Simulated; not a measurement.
# CH7FSiSn: single points with varied inputs, part 2 of 2

Gaussian basis; the settings change from run to run. The steps go on from the part before.

## Step 8: wB97M-V/def2-SVPD

Options: charge +1, multiplicity 2, atoms shaken by 0.15 Å, finite nuclei, high accuracy.

in.yaml reads:

```yaml
crystal:
  periodic: [false, false, false]
  atoms:
    - {symbol: F, position_ang: [-1.477261, 1.069917, -0.143970]}
    - {symbol: C, position_ang: [-0.197753, 0.503238, -0.145479]}
    - {symbol: Si, position_ang: [0.730604, 0.715970, 1.299820]}
    - {symbol: Sn, position_ang: [-0.208720, -1.343607, -1.223409]}
    - {symbol: H, position_ang: [-0.086160, 1.525631, -1.113513]}
    - {symbol: H, position_ang: [0.425821, 2.288708, 2.015266]}
    - {symbol: H, position_ang: [1.878311, 0.769884, 0.809312]}
    - {symbol: H, position_ang: [0.100679, 0.088631, 2.662463]}
    - {symbol: H, position_ang: [-0.592388, -2.375147, -0.259973]}
    - {symbol: H, position_ang: [1.381341, -1.760583, -1.635039]}
    - {symbol: H, position_ang: [-1.268786, -1.422145, -2.912605]}
basis:
  gaussian: {orbitals: def2-SVPD, nuclear_model: gaussian}
total_charge: 1
magnetization: {spin_polarized: true, initial_magnetization: 1}
hamiltonian: {xc: {name: wB97M-V}}
accuracy: high
output: {forces: true}
```

Launch:

```console
> dft run in.yaml --threads 4 --pin off --events-out ev --progress --plain --max-ram 10444MiB
```

What it wrote:

```text
Functional definition: wB97M-V
  name "wB97M-V"
  cite "Mardirossian & Head-Gordon, J. Chem. Phys. 144, 214110 (2016) doi:10.1063/1.4952647"
  cite "Becke, J. Chem. Phys. 107, 8554 (1997) doi:10.1063/1.475007"
  cite "Vydrov & Van Voorhis, J. Chem. Phys. 133, 244103 (2010) doi:10.1063/1.3521275"
  # Of w^i u^j: cxij and so on, Table III.
  parameter omega = 0.3/bohr
  parameter cx = 0.15
  parameter cx01 = 1.007
  parameter cx10 = 0.259
  parameter css00 = 0.443
  parameter css04 = -1.437
  parameter css10 = -4.535
  parameter css20 = -3.390
  parameter css43 = 4.278
  parameter cos00 = 1.000
  parameter cos10 = 1.358
  parameter cos20 = 2.924
  parameter cos21 = -8.812
  parameter cos60 = -1.390
  parameter cos61 = 9.142
  parameter b = 6.0
  parameter c = 0.01
  gx(w, u) = 1 - cx + cx01*u + cx10*w
  gss(w, u) = css00 + css04*u^4 + css10*w + css20*w^2 + css43*w^4*u^3
  gos(w, u) = cos00 + cos10*w + (cos20 + cos21*u)*w^2 + (cos60 + cos61*u)*w^6
  exchange = spin_sum(e_x_unif_sr(omega)*gx(b97_w, b97_u_x)) + cx*exact_x_sr(omega) + exact_x_lr(omega)
  correlation = spin_sum(e_c_pw_mod_same_spin*gss(b97_w, b97_u_same))
      + integral(e_c_pw_mod_opposite_spin*gos(b97_w_opposite, b97_u_opposite)) + vv10(b, c)
3342 factors; integrals over basis functions are off by at most 3.9e-9 eV
668 factors; integrals over basis functions are off by at most 2.2e-9 eV
mean field evaluation 1: about -17544.6231 eV, gradient 4.0e1 eV
mean field evaluation 2: about -17534.9001 eV, gradient 6.6e1 eV
mean field evaluation 4: about -17551.6456 eV, gradient 4.3e0 eV
mean field evaluation 8: about -17551.8840 eV, gradient 3.5e-1 eV
mean field evaluation 16: about -17551.8962 eV, gradient 2.2e-2 eV
mean field evaluation 32: about -17551.8962 eV, gradient 5.4e-5 eV
mean field -17551.89622920 eV, -645.0202893206 hartree, gradient 7.4e-8 eV, S^2 0.767475; 4 other end points of the search recorded, 0 dependent functions left out
the calculation of the forces begins
reference -17551.89623679 eV, -645.0202895994 hartree; 29, 28 occupied and 126, 127 virtual orbitals, 3342 factors
Total energy: -17551.89623679 eV, -645.0202895994 hartree
Atom 0 at    -1.477261     1.069917    -0.143970 Å, force    -1.135844    -1.276904     1.230720 eV/Å
Atom 1 at    -0.197753     0.503238    -0.145479 Å, force    -3.261512     5.563604    -4.580170 eV/Å
Atom 2 at     0.730604     0.715970     1.299820 Å, force    -5.426493     1.579648     7.275604 eV/Å
Atom 3 at    -0.208720    -1.343607    -1.223409 Å, force     0.583799     1.201590    -7.258629 eV/Å
Atom 4 at    -0.086160     1.525631    -1.113513 Å, force     1.570306    -2.977409     1.692770 eV/Å
Atom 5 at     0.425821     2.288708     2.015266 Å, force     0.075191    -1.390814    -1.066566 eV/Å
Atom 6 at     1.878311     0.769884     0.809312 Å, force     7.058186    -0.333074    -2.023626 eV/Å
Atom 7 at     0.100679     0.088631     2.662463 Å, force     0.951241     0.275902    -1.582456 eV/Å
Atom 8 at    -0.592388    -2.375147    -0.259973 Å, force    -1.881752    -3.613185     4.005666 eV/Å
Atom 9 at     1.381341    -1.760583    -1.635039 Å, force     0.212082     0.455349    -0.019768 eV/Å
Atom 10 at    -1.268786    -1.422145    -2.912605 Å, force     1.254796     0.515293     2.326455 eV/Å
Dipole moment:     0.442533     0.635473     0.728687 e Å
```

Wall time 3.3 min (4 threads, shared host); peak memory 2.2 GiB.

Largest force 9.213 eV/Å, ⟨S²⟩ 0.767.

## Step 9: PBE0-DH/def2-mTZVP

in.yaml reads:

```yaml
crystal:
  periodic: [false, false, false]
  atoms:
    - {symbol: F, position_ang: [-1.725223, 0.994081, -0.152959]}
    - {symbol: C, position_ang: [-0.360487, 0.694371, -0.274725]}
    - {symbol: Si, position_ang: [0.485807, 0.834111, 1.404351]}
    - {symbol: Sn, position_ang: [-0.180148, -1.272135, -1.195767]}
    - {symbol: H, position_ang: [0.073733, 1.415825, -0.976772]}
    - {symbol: H, position_ang: [0.332971, 2.196531, 1.978639]}
    - {symbol: H, position_ang: [1.928623, 0.538810, 1.188122]}
    - {symbol: H, position_ang: [-0.085922, -0.164511, 2.343427]}
    - {symbol: H, position_ang: [-0.663460, -2.462277, -0.074557]}
    - {symbol: H, position_ang: [1.446975, -1.525169, -1.648904]}
    - {symbol: H, position_ang: [-1.187369, -1.306836, -2.570254]}
basis:
  gaussian: {orbitals: def2-mTZVP}
hamiltonian: {xc: {name: PBE0-DH}}
output: {forces: true}
```

Launched as before.

What it wrote:

```text
Functional definition: PBE0-DH
  name "PBE0-DH"
  cite "Brémond & Adamo, J. Chem. Phys. 135, 024106 (2011) doi:10.1063/1.3604569"
  cite "Perdew, Burke & Ernzerhof, Phys. Rev. Lett. 77, 3865 (1996) doi:10.1103/PhysRevLett.77.3865"
  parameter a = 1/2
  parameter c = 1/8
  exchange = (1 - a)*pbe_x + a*exact_x
  correlation = (1 - c)*pbe_c + c*(mp2_os + mp2_ss)
1193 factors; integrals over basis functions are off by at most 9.5e-4 eV
mean field evaluation 1: about -17561.9827 eV, gradient 2.8e1 eV
mean field evaluation 2: about -17562.0592 eV, gradient 2.8e1 eV
mean field evaluation 4: about -17563.7270 eV, gradient 2.1e0 eV
mean field evaluation 8: about -17563.7371 eV, gradient 3.9e-2 eV
mean field evaluation 16: about -17563.7372 eV, gradient 3.6e-6 eV
mean field -17563.73715353 eV, -645.4554352636 hartree, gradient 3.6e-6 eV, S^2 0.000000; 0 other end points of the search recorded, 0 dependent functions left out
11 core orbitals not correlated: weight in the atoms' cores, before any rotation towards them, 1.000 or more for the frozen orbitals, at most 0.000 for the correlated occupied ones
reference -17563.73718106 eV, -645.4554362753 hartree; 18, 18 occupied and 88, 88 virtual orbitals, 1193 factors
second order -18.80719184 eV of doubles, -0.00000000 eV of singles
the calculation of the forces begins
Total energy: -17566.08808004 eV, -645.5418302193 hartree
Atom 0 at    -1.725223     0.994081    -0.152959 Å, force     0.042217     0.004244    -0.002723 eV/Å
Atom 1 at    -0.360487     0.694371    -0.274725 Å, force     0.104005    -0.017610    -0.157664 eV/Å
Atom 2 at     0.485807     0.834111     1.404351 Å, force     0.008458     0.023113     0.091974 eV/Å
Atom 3 at    -0.180148    -1.272135    -1.195767 Å, force    -0.043804     0.058725     0.024262 eV/Å
Atom 4 at     0.073733     1.415825    -0.976772 Å, force    -0.097397    -0.072141     0.106284 eV/Å
Atom 5 at     0.332971     2.196531     1.978639 Å, force     0.017435    -0.081580    -0.030276 eV/Å
Atom 6 at     1.928623     0.538810     1.188122 Å, force    -0.079248     0.018583     0.013168 eV/Å
Atom 7 at    -0.085922    -0.164511     2.343427 Å, force     0.037366     0.058241    -0.052933 eV/Å
Atom 8 at    -0.663460    -2.462277    -0.074557 Å, force     0.009090     0.009100    -0.016180 eV/Å
Atom 9 at     1.446975    -1.525169    -1.648904 Å, force    -0.016913     0.005535     0.007402 eV/Å
Atom 10 at    -1.187369    -1.306836    -2.570254 Å, force     0.018792    -0.006211     0.016685 eV/Å
Dipole moment:     0.299626    -0.044274    -0.085224 e Å
```

It took 16 s on 4 threads, shared host.

Largest force 0.190 eV/Å, dipole 1.51 D.

## Step 10: All runs side by side

| level | charge | multiplicity | geometry | functions | energy (eV) | time |
| --- | --- | --- | --- | --- | --- | --- |
| B97/def2-TZVPP | 0 | 1 | relaxed | 252 | -17576.078 | 25 s |
| SPW92/def2-SVPD | -1 | 2 | shaken | 155 | -17515.984 | 55 s |
| r2SCAN50/def2-TZVPD | 1 | 2 | shaken | 239 | -17559.775 | 46 s |
| PBE/def2-SVPD | -1 | 2 | relaxed | 155 | -17560.898 | 42 s |
| B97/def2-TZVP | 0 | 1 | relaxed | 191 | -17576.043 | 15 s |
| B97/def2-SVPD | 0 | 1 | shaken, point charge | 155 | -17568.543 | 10 s |
| wB97M-V/def2-SVPD | 1 | 2 | shaken | 155 | -17551.896 | 3.3 min |
| PBE0-DH/def2-mTZVP | 0 | 1 | relaxed | 117 | -17566.088 | 16 s |

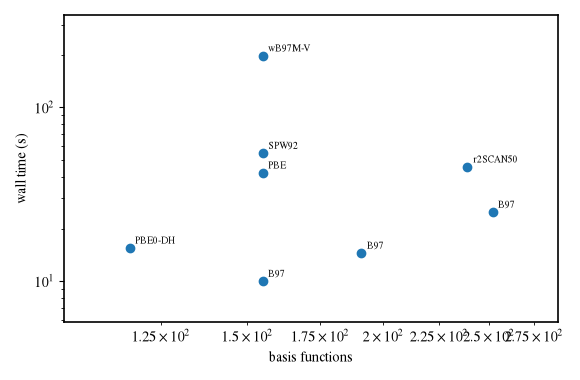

Wall time against the number of basis functions (shared host).

## Step 11: What came out

What follows sums up all 2 parts.

| quantity | value |
| --- | --- |
| runs | 8 |
| quickest | B97/def2-SVPD, 10 s |
| slowest | wB97M-V/def2-SVPD, 3.3 min |
| spread of total energies, same state and geometry | 10.0 eV |
| dipole, same state and geometry | 1.27 to 1.51 D |

**Reading.** Run time spans a factor of 20, from B97/def2-SVPD to wB97M-V/def2-SVPD. The jobs differ in tasks and options as well as level. Total energies at one charge and spin differ by 10 eV between levels, so only differences within one level mean anything. At the PBE0-D4/def2-TZVP geometry and in the same state, runs without warnings or point charges leave forces up to 0.36 eV/Å (B97/def2-TZVP). At that geometry and state the dipole changes by 19 % between the lowest and highest value.
